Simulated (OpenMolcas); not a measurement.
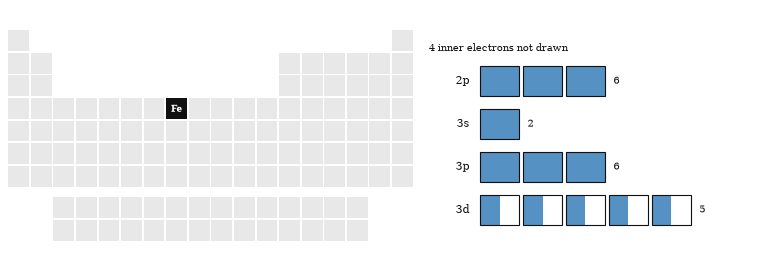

Left, the place of iron in the periodic table; right, the outer shells of the leading configuration of the lowest level: a box for each of the 2l + 1 orbitals, shaded by the share of the shell that is filled, with the electron count at the right.

## Run report: Fe³⁺, multiconfigurational calculation (part 1 of 2)

- system: Fe³⁺, among 4 point charges of −3 e at 1.87 Å, tetrahedron (Td), whose field is part of the energies.
- method: state-averaged CASSCF, active space 5 electrons in the shell 3d, basis ANO-RCC-VDZP, DKH2 scalar Hamiltonian, spin-orbit coupling by RASSI with atomic mean-field integrals (OpenMolcas)

## Input
```
&GATEWAY
Coord
1

Fe 0.0 0.0 0.0
Basis=ANO-RCC-VDZP
Group=NoSym
NoMove
AngMom=0.0 0.0 0.0
AMFI
XField
4 Angstrom 0
1.079645 1.079645 1.079645 -3.000000
1.079645 -1.079645 -1.079645 -3.000000
-1.079645 1.079645 -1.079645 -3.000000
-1.079645 -1.079645 1.079645 -3.000000
&SEWARD
&RASSCF
FileOrb=start.orb
Symmetry=1
Spin=6
nActEl=5 0 0
Inactive=9
Ras2=5
CIRoot=1 1 1
SDav=1
CIMx=300
Iter=120 100
PrWF=0.3
OrbListing=Nothing
MaxOrb=0
>>> COPY $Project.JobIph JOB001
&RASSCF
FileOrb=start.orb
Symmetry=1
Spin=4
nActEl=5 0 0
Inactive=9
Ras2=5
CIRoot=24 24 1
SDav=24
CIMx=300
Iter=120 100
PrWF=0.3
OrbListing=Nothing
MaxOrb=0
>>> COPY $Project.JobIph JOB002
&RASSCF
FileOrb=start.orb
Symmetry=1
Spin=2
nActEl=5 0 0
Inactive=9
Ras2=5
CIRoot=75 75 1
SDav=75
CIMx=300
Iter=120 100
PrWF=0.3
OrbListing=Nothing
MaxOrb=0
>>> COPY $Project.JobIph JOB003
&RASSI
NrOfJobIphs=3 1 24 75
1
1 2 3 4 5 6 7 8 9 10 11 12 13 14 15 16 17 18 19 20 21 22 23 24
1 2 3 4 5 6 7 8 9 10 11 12 13 14 15 16 17 18 19 20 21 22 23 24 25 26 27
28 29 30 31 32 33 34 35 36 37 38 39 40 41 42 43 44 45 46 47 48 49 50 51
52 53 54 55 56 57 58 59 60 61 62 63 64 65 66 67 68 69 70 71 72 73 74 75
IphNames
JOB001
JOB002
JOB003
EJob
SpinOrbit
DIPRint=1.0
SOCoupling=1000.0
Subsets=2
Property=9
'ANGMOM' 1 'ANGMOM' 2 'ANGMOM' 3 'MLTPL  1' 1 'MLTPL  1' 2 'MLTPL  1' 3
'AMFI' 1 'AMFI' 2 'AMFI' 3
SOProperty=3
'ANGMOM' 1 'ANGMOM' 2 'ANGMOM' 3
```

The file start.orb holds starting orbitals from an earlier step. A driver script formed the levels outside the program, from RASSI's spin-orbit matrix and the active-space energies, averaged over the components of each term or state.

Hardware: 1 thread of Arm Neoverse V1, 24 GiB of memory available, shared host.

Launched with:
```bash
OMP_NUM_THREADS=1 MOLCAS_MEM=1689 MOLCAS_PROJECT=a pymolcas a.inp > a.log  # once for each step of the input, in one work folder
```

## Output (extracts)
```
--- SEWARD ---
Basis set label: FE.ANO-RCC...5S4P2D1F.

      Electronic valence basis set:
      ------------------
      Associated Effective Charge  26.000000 au
      Associated Actual Charge     26.000000 au
      Nuclear Model: Point charge

      Shell  nPrim  nBasis  Cartesian Spherical Contaminant
         s      21       5        X
         p      15       4        X
         d      10       2                 X
         f       6       1                 X
                  Relativistic Douglas-Kroll-Hess integrals:
                    - DKH order of Hamiltonian: 2
                    - DKH order of Properties : 0
                  Atomic mean-field integrals
--- RASSCF ---
Wave function specifications:
      -----------------------------

      Number of closed shell electrons          18
      Number of electrons in active shells       5
      Max number of holes in RAS1 space          0
      Max nr of electrons in RAS3 space          0
      Number of inactive orbitals                9
      Number of active orbitals                  5
      Number of secondary orbitals              20
      Spin quantum number                      2.5
      State symmetry                             1
Orbital specifications:
      -----------------------

      Symmetry species                           1
                                                 a
      Frozen orbitals                            0
      Inactive orbitals                          9
      Active orbitals                            5
      RAS1 orbitals                              0
      RAS2 orbitals                              5
      RAS3 orbitals                              0
      Secondary orbitals                        20
      Deleted orbitals                           0
      Number of basis functions                 34
      Number of CSFs                             1
      Number of root(s) required                 1
      Iter CI   SX   CI       RASSCF       Energy    max ROT     max BLB   max BLB  Level Ln srch  Step   QN
          iter iter root      energy       change     param      element    value   shift minimum  type update
 Nr of preliminary CI iterations:   1
      Total energies have been shifted. Add                -1000.00 au
        1   1    7    1  -279.39528843    0.00E+00  -1.64E-01*   7  20 1 -3.82E-01*  0.30   0.00    SX    NO
        2   1    7    1  -279.65673491   -2.61E-01*  2.79E-02    9  22 1  2.30E-01*  0.63   0.00    SX    NO
        3   1    7    1  -279.67711767   -2.04E-02*  1.28E-02    7  20 1 -2.73E-02*  0.53   0.00    SX    NO
        4   1    7    1  -279.67861369   -1.50E-03*  3.09E-03    9  22 1  1.72E-02*  0.56   0.00    SX    NO
        5   1    6    1  -279.67876446   -1.51E-04*  1.01E-03    7  20 1 -3.30E-03*  0.55   0.85    QN   YES
        6   1    6    1  -279.67878109   -1.66E-05*  4.25E-04    9  10 1  4.48E-04*  0.55   1.25    QN   YES
        7   1    5    1  -279.67878249   -1.39E-06*  6.76E-05    9  10 1  1.17E-04*  0.55   1.11    QN   YES
        8   1    4    1  -279.67878254   -4.99E-08*  1.91E-05   10  23 1 -3.14E-05   0.55   1.22    QN   YES
        9   1    3    1  -279.67878254   -3.47E-09  -2.26E-06    9  22 1 -4.15E-06   0.55   1.11    QN   YES
      Convergence after  9 iterations
       10   1    3    1  -279.67878254   -1.00E-10  -2.26E-06   13  21 1  9.37E-07   0.55   1.11    QN   YES
      Natural orbitals and occupation numbers for root  1
      sym 1:   1.000000   1.000000   1.000000   1.000000   1.000000
::    RASSCF root number  1 Total energy:  -1279.67878254
--- RASSCF ---
Wave function specifications:
      -----------------------------

      Number of closed shell electrons          18
      Number of electrons in active shells       5
      Max number of holes in RAS1 space          0
      Max nr of electrons in RAS3 space          0
      Number of inactive orbitals                9
      Number of active orbitals                  5
      Number of secondary orbitals              20
      Spin quantum number                      1.5
      State symmetry                             1
Orbital specifications:
      -----------------------

      Symmetry species                           1
                                                 a
      Frozen orbitals                            0
      Inactive orbitals                          9
      Active orbitals                            5
      RAS1 orbitals                              0
      RAS2 orbitals                              5
      RAS3 orbitals                              0
      Secondary orbitals                        20
      Deleted orbitals                           0
      Number of basis functions                 34
      Number of CSFs                            24
      Number of root(s) required                24
      Iter CI   SX   CI       RASSCF       Energy    max ROT     max BLB   max BLB  Level Ln srch  Step   QN
          iter iter root      energy       change     param      element    value   shift minimum  type update
 Nr of preliminary CI iterations:   1
      Total energies have been shifted. Add                -1000.00 au
        1   1    6    0  -279.46389646    0.00E+00   1.36E-02   14  27 1 -2.37E-02*  0.55   0.00    SX    NO
        2   1    6    0  -279.46550590   -1.61E-03* -1.83E-03    7  20 1 -2.03E-02*  0.52   0.00    SX    NO
        3   1    6    0  -279.46565529   -1.49E-04*  1.28E-03   11  24 1 -2.18E-03*  0.53   0.00    SX    NO
        4   1    6    0  -279.46567071   -1.54E-05*  2.50E-04    7  20 1 -1.92E-03*  0.52   0.00    SX    NO
        5   1    5    0  -279.46567244   -1.73E-06*  1.88E-04   10  23 1 -2.29E-04*  0.53   0.98    QN   YES
        6   1    5    0  -279.46567268   -2.36E-07*  5.90E-05   13  18 1  4.03E-05   0.53   1.23    QN   YES
        7   1    4    0  -279.46567269   -1.16E-08*  6.35E-06   14  27 1  1.03E-05   0.53   1.07    QN   YES
        8   1    3    0  -279.46567269   -3.65E-10   2.68E-06   12  25 1  3.60E-06   0.53   1.31    QN   YES
      Convergence after  8 iterations
        9   1    3    0  -279.46567269   -3.05E-11   2.68E-06    7  20 1 -1.82E-07   0.53   1.31    QN   YES
      Natural orbitals and occupation numbers for root  1
      sym 1:   1.423802   0.582556   0.843935   0.994379   1.155329
      Natural orbitals and occupation numbers for root  2
      sym 1:   0.583706   0.849908   1.430149   0.987383   1.148855
      Natural orbitals and occupation numbers for root  3
      sym 1:   0.771670   0.650647   1.225688   1.353622   0.998373
::    RASSCF root number  1 Total energy:  -1279.51369379
::    RASSCF root number  2 Total energy:  -1279.51369379
::    RASSCF root number  3 Total energy:  -1279.51369379
::    RASSCF root number  4 Total energy:  -1279.51088920
::    RASSCF root number  5 Total energy:  -1279.51088920
::    RASSCF root number  6 Total energy:  -1279.51088920
::    RASSCF root number  7 Total energy:  -1279.51056415
::    RASSCF root number  8 Total energy:  -1279.51024577
::    RASSCF root number  9 Total energy:  -1279.51024577
::    RASSCF root number 10 Total energy:  -1279.48124228
::    RASSCF root number 11 Total energy:  -1279.48124228
::    RASSCF root number 12 Total energy:  -1279.48124228
::    RASSCF root number 13 Total energy:  -1279.47071099
::    RASSCF root number 14 Total energy:  -1279.47071099
::    RASSCF root number 15 Total energy:  -1279.47071099
::    RASSCF root number 16 Total energy:  -1279.46955774
::    RASSCF root number 17 Total energy:  -1279.46955774
::    RASSCF root number 18 Total energy:  -1279.39824390
::    RASSCF root number 19 Total energy:  -1279.39658591
::    RASSCF root number 20 Total energy:  -1279.39658591
::    RASSCF root number 21 Total energy:  -1279.39658591
::    RASSCF root number 22 Total energy:  -1279.39612098
::    RASSCF root number 23 Total energy:  -1279.39612098
::    RASSCF root number 24 Total energy:  -1279.39612098
--- RASSCF ---
Wave function specifications:
      -----------------------------

      Number of closed shell electrons          18
      Number of electrons in active shells       5
      Max number of holes in RAS1 space          0
      Max nr of electrons in RAS3 space          0
      Number of inactive orbitals                9
      Number of active orbitals                  5
      Number of secondary orbitals              20
      Spin quantum number                      0.5
      State symmetry                             1
Orbital specifications:
      -----------------------

      Symmetry species                           1
                                                 a
      Frozen orbitals                            0
      Inactive orbitals                          9
      Active orbitals                            5
      RAS1 orbitals                              0
      RAS2 orbitals                              5
      RAS3 orbitals                              0
      Secondary orbitals                        20
      Deleted orbitals                           0
      Number of basis functions                 34
      Number of CSFs                            75
      Number of root(s) required                75
      Iter CI   SX   CI       RASSCF       Energy    max ROT     max BLB   max BLB  Level Ln srch  Step   QN
          iter iter root      energy       change     param      element    value   shift minimum  type update
 Nr of preliminary CI iterations:   1
      Total energies have been shifted. Add                -1000.00 au
        1   1    6    0  -279.33888149    0.00E+00  -7.89E-03   11  24 1 -1.39E-02*  0.52   0.00    SX    NO
        2   1    6    0  -279.33946953   -5.88E-04* -1.14E-03    7  20 1 -1.26E-02*  0.51   0.00    SX    NO
        3   1    6    0  -279.33952723   -5.77E-05*  8.10E-04   11  24 1 -1.37E-03*  0.51   0.00    SX    NO
        4   1    6    0  -279.33953362   -6.39E-06*  1.83E-04    7  20 1 -1.26E-03*  0.51   0.00    SX    NO
        5   1    5    0  -279.33953440   -7.85E-07*  1.40E-04   11  24 1 -1.51E-04*  0.51   0.96    QN   YES
        6   1    4    0  -279.33953452   -1.18E-07*  5.24E-05   11  17 1  3.39E-05   0.51   1.29    QN   YES
        7   1    4    0  -279.33953453   -7.83E-09   4.07E-06    7  20 1  7.77E-06   0.51   1.05    QN   YES
      Convergence after  7 iterations
        8   1    4    0  -279.33953453   -1.72E-10   4.07E-06    7  20 1  1.82E-06   0.51   1.05    QN   YES
      Natural orbitals and occupation numbers for root  1
      sym 1:   0.613798   0.627660   1.399142   0.981920   1.377480
      Natural orbitals and occupation numbers for root  2
      sym 1:   0.615024   1.375989   0.630849   0.978968   1.399169
      Natural orbitals and occupation numbers for root  3
      sym 1:   0.653820   1.416825   0.940596   0.655521   1.333239
::    RASSCF root number  1 Total energy:  -1279.44305647
::    RASSCF root number  2 Total energy:  -1279.44305647
::    RASSCF root number  3 Total energy:  -1279.44305647
::    RASSCF root number  4 Total energy:  -1279.44147595
::    RASSCF root number  5 Total energy:  -1279.44124543
::    RASSCF root number  6 Total energy:  -1279.44124543
::    RASSCF root number  7 Total energy:  -1279.44124543
::    RASSCF root number  8 Total energy:  -1279.43999346
::    RASSCF root number  9 Total energy:  -1279.43999346
::    RASSCF root number 10 Total energy:  -1279.43999346
::    RASSCF root number 11 Total energy:  -1279.43936078
::    RASSCF root number 12 Total energy:  -1279.43933684
::    RASSCF root number 13 Total energy:  -1279.43933684
::    RASSCF root number 14 Total energy:  -1279.41464576
::    RASSCF root number 15 Total energy:  -1279.41464576
::    RASSCF root number 16 Total energy:  -1279.41464576
::    RASSCF root number 17 Total energy:  -1279.40800228
::    RASSCF root number 18 Total energy:  -1279.40800228
::    RASSCF root number 19 Total energy:  -1279.40225393
::    RASSCF root number 20 Total energy:  -1279.40225393
::    RASSCF root number 21 Total energy:  -1279.40225393
::    RASSCF root number 22 Total energy:  -1279.40052545
::    RASSCF root number 23 Total energy:  -1279.39736064
::    RASSCF root number 24 Total energy:  -1279.39736064
::    RASSCF root number 25 Total energy:  -1279.39736064
::    RASSCF root number 26 Total energy:  -1279.38566809
::    RASSCF root number 27 Total energy:  -1279.38566809
::    RASSCF root number 28 Total energy:  -1279.38566809
::    RASSCF root number 29 Total energy:  -1279.38419377
::    RASSCF root number 30 Total energy:  -1279.38419377
```

(Continued in part 2.) Outcome of the run: converged.

Run time: the OpenMolcas run behind this took 25 s of wall time on one thread of Arm Neoverse V1. The machine was shared, so the time is rough.
